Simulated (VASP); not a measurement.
## TiSb2: energy above the lowest point against volume scale, fitted and tested on a withheld row

System: TiSb2, 2 Ti and 4 Sb in the cell, space group I4/mcm. From the study “TiSb2: structure and properties in VASP”.

Method: LDA; plane waves and PAW (Ti_sv, Sb) (VASP 6.6.1). Settings shared by all rows: PAW datasets (Ti_sv, Sb), PAW release LDA 64, 5×5×5 k-mesh, ENCUT 400 eV, ISMEAR 0, SIGMA 0.05 eV. The k-sampling is coarse for a metal, so the Fermi level, pressures and the shape of the cell carry errors. Modes at Γ alone can't show that the crystal is stable at other wave vectors. No search among competing phases was made, and a listed structure need not be the one stable at ambient conditions. All values are for a static lattice at zero temperature.

Computed values, one withheld:

```tsv
volume scale	energy above the lowest point (meV/atom)
0.94	28.79
0.96	12.60
0.98	3.24
1	0.00
1.02	?
1.04	9.40
1.06	20.92
```

Fit the rows given and predict the energy above the lowest point at volume scale = 1.02.

**Law.** Energy against volume follows the Birch–Murnaghan form, which is a polynomial in the Eulerian strain: third order, a cubic in t = (V/1)^(−2/3) − 1. In symbols, E = c0 + c1 t + c2 t² + c3 t³, with energy above the lowest point in meV/atom.

**Fit.** Least squares on 6 rows gives c0 = 0.0069336, c1 = 29.5471, c2 = 15347.9 and c3 = 4308.9.

```tsv
volume scale	t	computed	fit	computed − fit
0.94	0.042113	28.79	28.792	-0.002
0.96	0.027588	12.60	12.594	0.006
0.98	0.01356	3.24	3.240	0.000
1	0	0.00	0.007	-0.007
1.04	-0.025808	9.40	9.393	0.007
1.06	-0.038101	20.92	20.923	-0.003
```

The slope vanishes at t = -9.63e-4, so the minimum lies at V = 1 × (1 + t)^(−3/2) = 1.001.

Shape and fractional positions are held, so this modulus can lie above that of a cell free to relax.

**Prediction.** At volume scale = 1.02, t = -0.013115, so the law predicts 2.250 meV/atom. The computed value is 2.22 meV/atom, 0.030 below the prediction. The row lies between fitted rows, so this is an interpolation. The miss is 6 times the rms residual of the fit, 0.005.

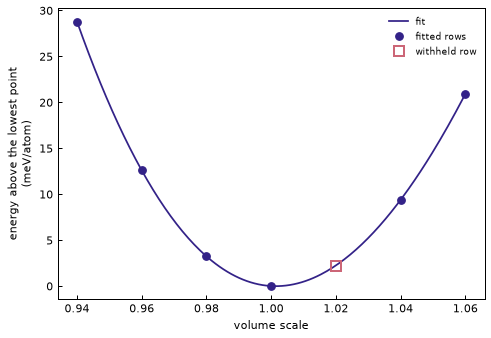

The rows, the fitted law and the withheld row.

Measured cost of this study's runs, whether or not they are used above (VASP, SCF, LDA, TiSb2, 6 atoms, k-mesh 5×5×5, cutoff 400 eV): 7 runs, 11 to 12 s each, on 4 MPI ranks of Intel Xeon Platinum 8259CL at 2.50GHz (Skylake/Cascade Lake), shared host.

[Lines on the potential files, build, host, timing and source positions are cut from VASP's logs without a mark.]

[Logs are printed without paths, hosts, clocks, repeated set-up lines and the standing remarks that a program may print on its own settings, such as how far it seeks lower states.]

[Hosts, paths, dates, database ids (printed as entryN), source tags and the programs' standing remarks are cut or masked in the printed files.]

[A measured line is paired with the nearest computed mode of its activity, which favours agreement.]

[In band tables of VASP the shares of atoms and orbitals are scaled to a sum of 1 inside the atoms' spheres.]
